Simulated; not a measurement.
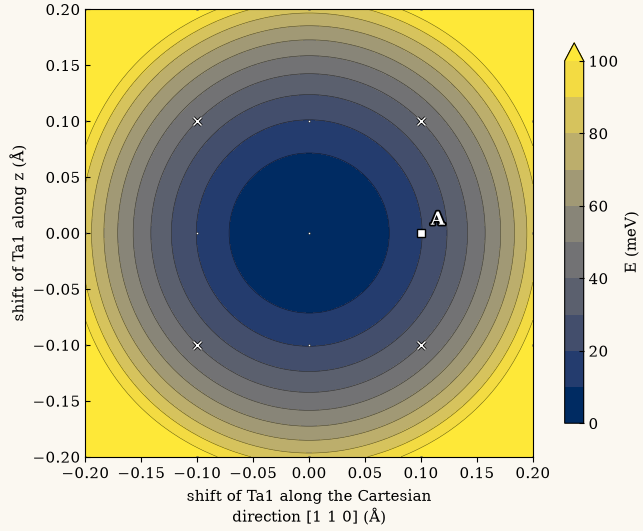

TaRu (Pm-3m, No. 221; 2 atoms in the cell). Atom Ta1 is moved over a plane while all other atoms and the cell stay fixed (its periodic images move with it) (x, y and z along the cube axes). First axis: shift of Ta1 along the Cartesian direction [1 1 0]. Second axis: shift of Ta1 along z. The scan uses a 5 × 5 grid; 8 points were computed and 13 follow by symmetry. At 4 points there is no value. Points are written as (first, second). All energies are given in meV per cell relative to the lowest grid point. The reference cell is the one listed in the database, not relaxed at this level. Theory: DFT r2SCAN, scalar-relativistic, plane waves, PAW. Settings: cutoff 500 eV, k-mesh 16×16×16, gaussian smearing 0.15 eV, no spin polarisation.

The picture shows filled contours, crosses at grid points without a value, dots at the grid points, one colour for all values above the top of the scale, the point A. Between grid points the surface is interpolated.

Is A at rest? If not, where is it pushed?

Answer. A, at (0.1 Å, 0.0 Å), is not a stationary point. The computed force is 0.4 eV/Å in the plane, pointing left in the picture (components −0.40 and 0.00 eV/Å).
